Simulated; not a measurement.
**LiTaS2 (charge +0.1): single-point calculation**

System: LiTaS2 (P6₃/mmc, 8 atoms in the cell, total charge +0.1).
Method: DFT PBE, scalar-relativistic, plane waves, PAW, no spin polarisation.

The structure derives from a Materials Project entry.

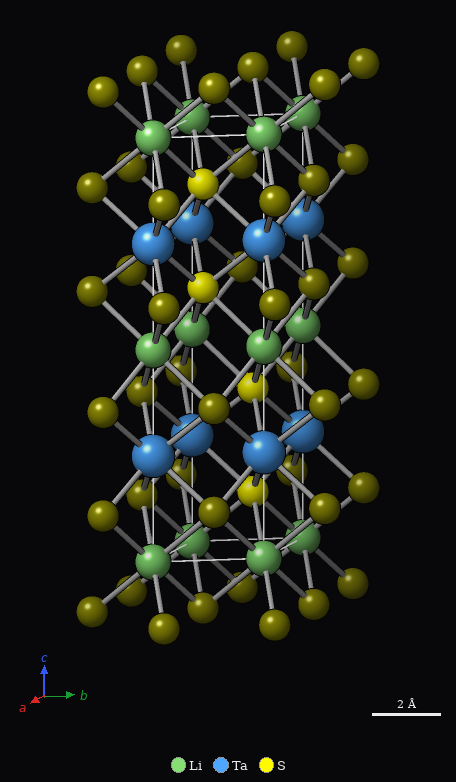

Fig. 1: The structure (ball-and-stick view of the cell of the calculation, seen slightly off an axis; neighbours outside the cell are drawn fainter). Near neighbours in the crystal (not all of them lie inside the picture): Li has 6 S at 2.54 Å; Ta has 6 S at 2.49 Å; S has 3 Li at 2.54 Å and 3 Ta at 2.49 Å.

### Input file
```yaml
crystal:
  lattice:
    - [3.3486133784, 0.0, 0.0]
    - [-1.6743066892, 2.8999842531, 0.0]
    - [0.0, 0.0, 12.88805856]
  atoms:
    - { symbol: Li, position: [0.0, 0.0, 0.5] }
    - { symbol: Li, position: [0.0, 0.0, 0.0] }
    - { symbol: Ta, position: [0.0, 0.0, 0.75] }
    - { symbol: Ta, position: [0.0, 0.0, 0.25] }
    - { symbol: S, position: [0.66666667, 0.33333333, 0.62787625] }
    - { symbol: S, position: [0.33333333, 0.66666667, 0.37212375] }
    - { symbol: S, position: [0.33333333, 0.66666667, 0.12787625] }
    - { symbol: S, position: [0.66666667, 0.33333333, 0.87212375] }
total_charge: 0.1
basis:
  ecutwfc: 420
  fft_grid_basis: typed
kpoints:
  mp_grid: { grid: [9, 9, 2] }
hamiltonian:
  xc: pbe
  pseudopotentials: { kind: paw }
scf:
  occupations: { method: gaussian, width: 0.05 }
output:
  forces: true
  stress: true
  eigenvalues: true
  bader: true
  write_density: true
  volumetric_format: npy
```

Run on 2 threads of Arm Neoverse N1, 98 GiB of memory available, shared host.

Command:
```bash
dft run input.yaml --threads 2 --pin off --max-ram 4096MiB --backend cpu --events-out ev --progress --plain --runs-dir out
```

### Log
```
Engine: dft, aarch64-unknown-linux-gnu
Pseudopotentials: kind: paw
Pseudopotential: Li, paw, valence charge 3, recommended cutoff 420 eV (normal), Li.paw
Pseudopotential: Ta, paw, valence charge 13, recommended cutoff 420 eV (normal), Ta.paw
Pseudopotential: S, paw, valence charge 6, recommended cutoff 420 eV (normal), S.paw
Functional definition: PBE
  parameter kappa = 0.804
  parameter beta = 0.06672455060314922
  exchange = pbe_x(kappa = kappa, mu = beta*pi^2/3)
  correlation = pbe_c(beta = beta)
Crystal: 8 atoms, lattice volume = 125.155 Å³
Basis set: ecut = 420 eV, 2515 PW (Γ), exchange–correlation on 48×48×180 points (8 copies of the dense FFT grid, shifted against one another)
Bands: 36, of which v1, the nominal top of the filled ones, is band 28 counted from 1 (27 counted from 0)
Symmetry: 24 space group operations
Space group: P63/mmc (ITA 194), of the structure as read, at distance tolerance 5.0e-5 Å
k-points: 24 of 162
Non-local potential: Li, projectors of the file, l = 0: 3, l = 1: 2, l = 2: 1
Non-local potential: Ta, projectors of the file, l = 0: 3, l = 1: 2, l = 2: 2, l = 3: 1
Non-local potential: S, projectors of the file, l = 0: 2, l = 1: 2, l = 2: 2
PAW form: soft (Blöchl's): semilocal exchange-correlation on the pseudo side does not see the compensation charge
PAW one-centre angular grid: Li, 110 points (default); XC on 64 Gauss nodes
PAW one-centre angular grid: Ta, 590 points (default); XC on 64 Gauss nodes
PAW one-centre angular grid: S, 110 points (default); XC on 64 Gauss nodes
Initial density: superposition of atomic densities (neutral atoms scaled as one to the charged cell's electrons: chi_scale 0, normalization atom), corrected by the library's trained network
Initial wavefunctions: pseudopotential atomic-orbital guess
Functional: x = pbe(κ = 0.804, μ = 0.2195149727645171), c = pbe(β = 0.06672455060314922)
SCF iter   1: F=—  HF=-23893.590380 eV  |F-HF|=—  |Δ(HF+E_count)|=         —  Δρ=6.19e-3  dr2=1.60e-1  ethr=1.77e-3  ⟨swp⟩=6.8  Hψ=3980  notcnv=0
preconditioner: auto → Resta (q_TF=auto, 2.385 Å⁻¹)  ε∞=6.1  [insulator: Δε(μ)=0.114 eV  Ē_g=8.833 eV  σ=0.050 eV  W_gap=0.85  n_scr=38 (ndim 8)  ℏωp=19.9 eV  f_vac=0.000  D(μ)=0.63/eV (n_scr^D=2)  ε∞_Penn≈6.1]
SCF iter   2: F=—  HF=-23893.570148 eV  |F-HF|=—  |Δ(HF+E_count)|=   2.02e-2  Δρ=2.95e-3  dr2=3.12e-2  ethr=2.87e-4  ⟨swp⟩=2.3  Hψ=1179  notcnv=0  defer=46
SCF iter   3: F=—  HF=-23893.567205 eV  |F-HF|=—  |Δ(HF+E_count)|=   2.94e-3  Δρ=4.86e-4  dr2=3.03e-4  ethr=5.57e-5  ⟨swp⟩=2.3  Hψ=1156  notcnv=0  defer=51
SCF iter   4: F=—  HF=-23893.567266 eV  |F-HF|=—  |Δ(HF+E_count)|=   6.11e-5  Δρ=8.41e-5  dr2=1.01e-5  ethr=5.43e-7  ⟨swp⟩=2.0  Hψ=1207  notcnv=0  defer=51
SCF iter   5: F=—  HF=-23893.566998 eV  |F-HF|=—  |Δ(HF+E_count)|=   2.68e-4  Δρ=2.07e-5  dr2=6.41e-7  ethr=1.81e-8  ⟨swp⟩=2.0  Hψ=1450  notcnv=0  defer=54
SCF iter   6: F=-23893.566998 eV  HF=-23893.566998 eV  |F-HF|=6.98e-9  |Δ(HF+E_count)|=   2.63e-7  Δρ=4.65e-6  dr2=2.81e-8  ethr=1.79e-10  ⟨swp⟩=9.0  Hψ=3639  notcnv=0
SCF 1 converged in 6 iterations: F = -23893.566998 eV  dr2 = 2.81e-8
  greatest PAW one-centre occupation: 1.000 electrons in one spin orbital (limit 2), on the Li atom at site 1 (counted from 0), in its partial waves of l = 0
SCF converged after 6 iterations
Free energy (F): -23893.566998 eV
Harris-Foulkes:  -23893.566998 eV  (|F-HF|=6.98e-9)
Internal energy: -23893.565464 eV  (E = F + TS)
E sigma→0 (E₀):  -23893.566231 eV
Entropy (-TS):   -0.001534 eV (-0.192 meV/atom)
Fermi energy:    11.086040 eV
--- Per-component energies (eV) ---
  E_band       = -480.128042
  E_kinetic    = 1211.626472
  E_local      = -2763.983872  (includes V_loc(G=0)·N_el)
  E_nonlocal   = 74.727791
  E_hartree    = 1030.909875
  E_xc         = -851.670096
  E_vxc        = -792.217474  (∫ρ·V_xc dr)
  E_paw        = -19236.965752  (= ΣΔE_a)
  E_vpaw       = -272.098575  (= ΣTr[D̂ρ^β])
  E_aug_tail   = 0.000325  (compensation charges beyond the density's cutoff)
  E_ewald      = -3358.210207
  E_smearing   = -0.001534  (= −TS)
  E_closure    = 0.000000  (closes the sum)
  E_deformation_potential = 1.789075  (in the stress; not in F)
  Σ components = -23893.566998   (vs F -23893.566998, Δ=0.00e0)
--- Forces (eV/Å), atoms counted from 1 ---
  atom   1  Li     0.00000000     0.00000000     0.00000000
  atom   2  Li    -0.00000000     0.00000000     0.00000000
  atom   3  Ta     0.00000000     0.00000000     0.00000000
  atom   4  Ta     0.00000000    -0.00000000     0.00000000
  atom   5  S      0.00000000     0.00000000    -0.00148274
  atom   6  S     -0.00000000    -0.00000000     0.00148274
  atom   7  S      0.00000000    -0.00000000    -0.00148274
  atom   8  S      0.00000000     0.00000000     0.00148274
  max |Σ_I F_I| component: 1.39e-17 eV/Å
--- Stress (GPa, compression-positive) ---
        1.616859       0.000000       0.000000
        0.000000       1.616859       0.000000
        0.000000       0.000000       1.366684
  P = ⅓ Tr σ = 1.5335 GPa (15.335 kbar)
--- Band table (eV; the first three rows and the last of 24) ---
  k-point 0: bands = ["-57.3074", "-57.3074", "-35.3722", "-35.3721", "-23.9062", "-23.9062", "-23.6963", "-23.6963", "-23.6963", "-23.6963", "-4.1793", "-4.0138", "-2.9586", "-2.6660", "3.6586", "4.5592", "6.8195", "7.8121", "7.8121", "7.8393", "7.8393", "8.6585", "8.6782", "8.6782", "8.6886", "8.6886", "10.4564", "11.4689", "13.1869", "13.1869", "13.1927", "13.1927", "13.2539", "13.2539", "13.4182", "13.4182"]
  k-point 1: bands = ["-57.3073", "-57.3073", "-35.3722", "-35.3722", "-23.9062", "-23.9062", "-23.6963", "-23.6963", "-23.6963", "-23.6963", "-4.1048", "-4.1048", "-2.8057", "-2.8057", "4.0377", "4.0377", "7.6871", "7.6871", "7.8255", "7.8255", "7.8255", "7.8255", "8.6837", "8.6837", "8.6837", "8.6837", "11.1039", "11.1039", "13.1635", "13.1635", "13.1635", "13.1635", "13.3632", "13.3632", "13.3632", "13.3632"]
  k-point 2: bands = ["-57.3059", "-57.3059", "-35.3716", "-35.3716", "-23.8997", "-23.8996", "-23.7307", "-23.7307", "-23.7042", "-23.7042", "-4.0189", "-3.8516", "-2.8908", "-2.6068", "3.8466", "4.7549", "6.6768", "7.2357", "7.3013", "7.9034", "7.9119", "7.9580", "8.3809", "8.3992", "8.4645", "8.9330", "10.4234", "11.1190", "12.7629", "13.0079", "13.2107", "13.2385", "13.2526", "13.3447", "13.5708", "13.7511"]
  k-point 23: bands = ["-57.2930", "-57.2930", "-35.3667", "-35.3667", "-23.9141", "-23.9141", "-23.8779", "-23.8779", "-23.8429", "-23.8429", "-2.2073", "-2.2073", "-2.0582", "-2.0582", "4.9416", "4.9416", "5.0269", "5.0269", "5.8518", "5.8518", "6.0892", "6.0892", "6.6925", "6.6925", "7.5609", "7.5609", "11.0505", "11.0505", "12.7697", "12.7697", "13.1017", "13.1017", "15.0965", "15.0965", "15.2886", "15.2886"]
--- Bader charges: 8 sites ---
  site symbol  charge [e]  shift [e]
     0     Li      0.8774     0.0007
     1     Li      0.8774     0.0007
     2     Ta      1.5424     0.0051
     3     Ta      1.5424     0.0051
     4      S     -1.1849     0.0022
     5      S     -1.1849     0.0022
     6      S     -1.1849     0.0022
     7      S     -1.1849     0.0022
  estimated error of the sums over rays = 7.4e-4 e
```

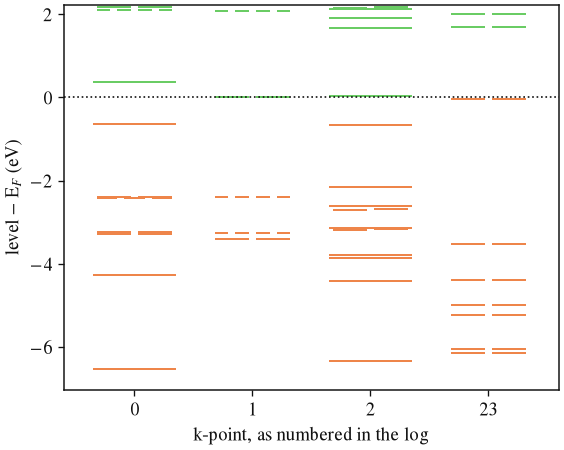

Fig. 2: Kohn–Sham levels near the Fermi level (dotted) at the few k-points that the log prints; levels within 0.02 eV of each other stand side by side. The system is metallic on the full mesh.

### Summary

| quantity | value |
| --- | --- |
| outcome | converged |
| space group (tolerance 0.01 Å) | P6₃/mmc (194) |
| electrons treated | 55.900 |
| free energy | −23893.5670 eV |
| Fermi energy | 11.086 eV |
| gap on the k-point mesh | none (metallic) |
| pressure | 1.53 GPa |
| largest force (length of the vector) | 0.001 eV/Å |
| wall time | 51 s (CPU time 98 s) |
| peak memory | 0.43 GiB |

### Notes

Spin–orbit coupling is left out, which matters for Ta.
